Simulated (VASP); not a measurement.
# Density of states of TiC

TiC (space group Fm3̄m, No. 225), with a = 4.334 Å. Computed with PBE in VASP (a plane-wave cutoff of 520 eV and 18 × 18 × 18 k-points). The cell was relaxed with PBE. Zero is the Fermi level.

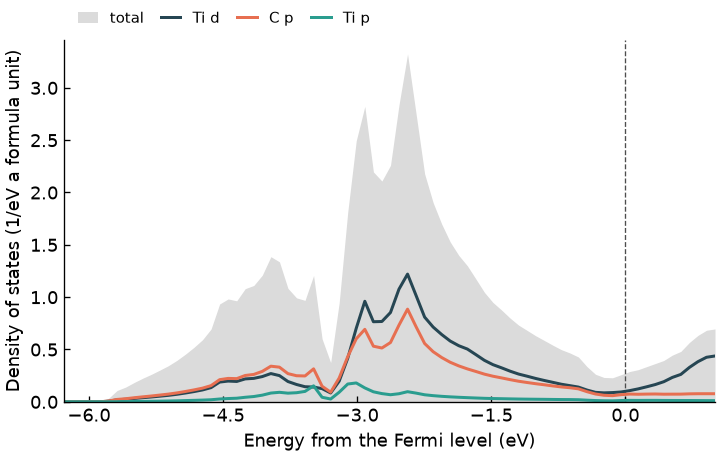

The density of states at the Fermi level is 0.28 per eV and formula unit; within 0.3 eV of it the states are a mix of Ti d (40 %) and C p (25 %). From about −5.8 eV up to zero the filled states follow one another without a break and hold 6 electrons a formula unit. The run's other 10 electrons a formula unit lie deeper. The curves by orbital and the shares of the total count only what lies inside spheres round the atoms; the rest lies between them.

Cost of the run (VASP, SCF and DOS, PBE, TiC, 2 atoms, k-mesh 18×18×18, cutoff 520 eV): 22 s of wall time on 2 MPI ranks of AMD EPYC 9R45 (Zen 5), shared host.
